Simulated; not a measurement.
# Electronic density of states of KZnF₃

KZnF₃ in the cubic space group Pm3̄m, a = 4.050 Å. Calculated with the LDA functional (a plane-wave cutoff of 420 eV and 6 × 6 × 6 k-points); the density of states was taken on 12 × 12 × 12 k-points. Zero is the top of the valence band. Much of the empty weight without a curve is what the projection leaves unassigned; part of that should be K 3d, which it lacks.

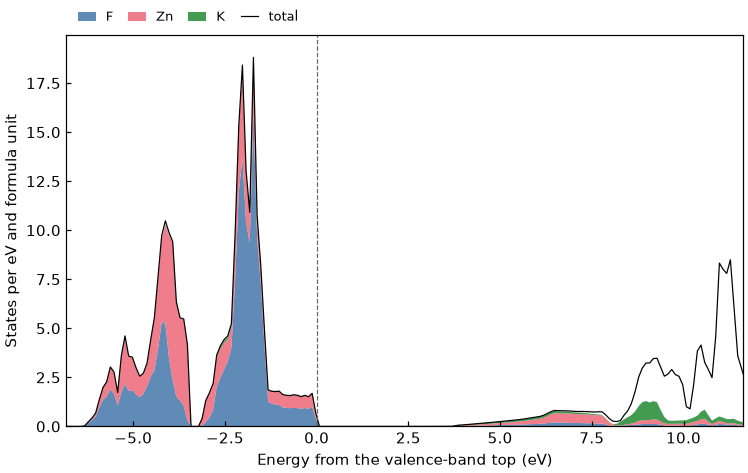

The uppermost 1 eV of the filled states is a mix of F 2p (59 %) and Zn 3d (40 %). A gap of 3.6 eV follows; the lowest empty states (up to 1.5 eV above the edge) are a mix of Zn 4s (45 %), K 4s (27 %) and F 2s (17 %). The highest peak of filled states in the plot, at about −1.7 eV, is mainly F 2p (85 %) with Zn 3d (14 %).

LDA puts filled localised shells such as Zn 3d too high; measured ones lie deeper as a rule. LDA as a rule gives too small a gap.

Cost of the run (SCF, bands and DOS, LDA, KZnF3, 5 atoms, k-mesh 6×6×6, cutoff 420 eV, dense mesh 12×12×12): 8.1 s of wall time on 2 threads of Intel Xeon Platinum 8488C (Sapphire Rapids), shared host.
